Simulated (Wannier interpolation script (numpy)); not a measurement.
# Spin Hall conductivity of Ta

Ta, cubic, space group Im3̄m (No. 229), with a = 3.303 Å. PBE with spin–orbit coupling in Quantum ESPRESSO, Wannier interpolation from 6 × 6 × 6 to 132 × 132 × 132 k-points, with Fermi occupations at 300 K. Here σ^z_xy means spin along z carried along x by a field along y, in units of (ħ/e) S/cm; papers that use ħ/2e print twice the number. In this cubic crystal one number holds for every such set of perpendicular axes, up to the sign.

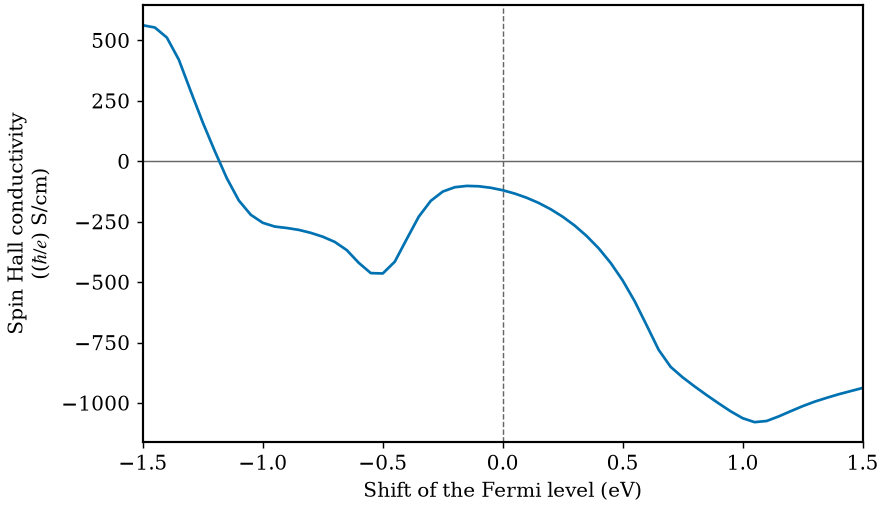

The spin Hall conductivity of the neutral crystal, at zero shift, is −120 (ħ/e) S/cm. It is sensitive to the filling: within 0.1 eV to either side it ranges from −151 to −103 (ħ/e) S/cm. The curve crosses zero at about −1.20 eV. The curve lies farthest from zero at +1.05 eV, with −1080 (ħ/e) S/cm. Other potentials or Wannier functions can move such values by a tenth or more. Across the transition series the intrinsic value tends to be negative up to about half filling of the d shell and positive beyond. Ta, with 5 valence electrons, follows that rule. The bands are held fixed while the Fermi level moves. The sum holds the intrinsic contribution only, without scattering.

Unless a measurement is named, the values are calculated.

Wall times in the study that this comes from, which may hold more runs than are used here (PBE, spin-orbit, Ta, 1 atom, cutoff 666.7 eV), on shared hosts:

| program | run | k-mesh | hardware | wall time |
| --- | --- | --- | --- | --- |
| Quantum ESPRESSO's pw.x | SCF | 9×9×9 | 4 MPI ranks of Intel Xeon Platinum 8375C at 2.90GHz (Ice Lake) | 6.1 s |
| Quantum ESPRESSO's pw.x | states at fixed density | 6×6×6 | 4 MPI ranks of Intel Xeon Platinum 8375C at 2.90GHz (Ice Lake) | 30 s |
| Wannier interpolation script | sums over meshes up to 132×132×132 | 6×6×6 | 4 threads of Intel Xeon Platinum 8375C at 2.90GHz (Ice Lake) | 30 s |

Each time is that of one step. Some steps read the files of earlier runs, which need not all be listed here.
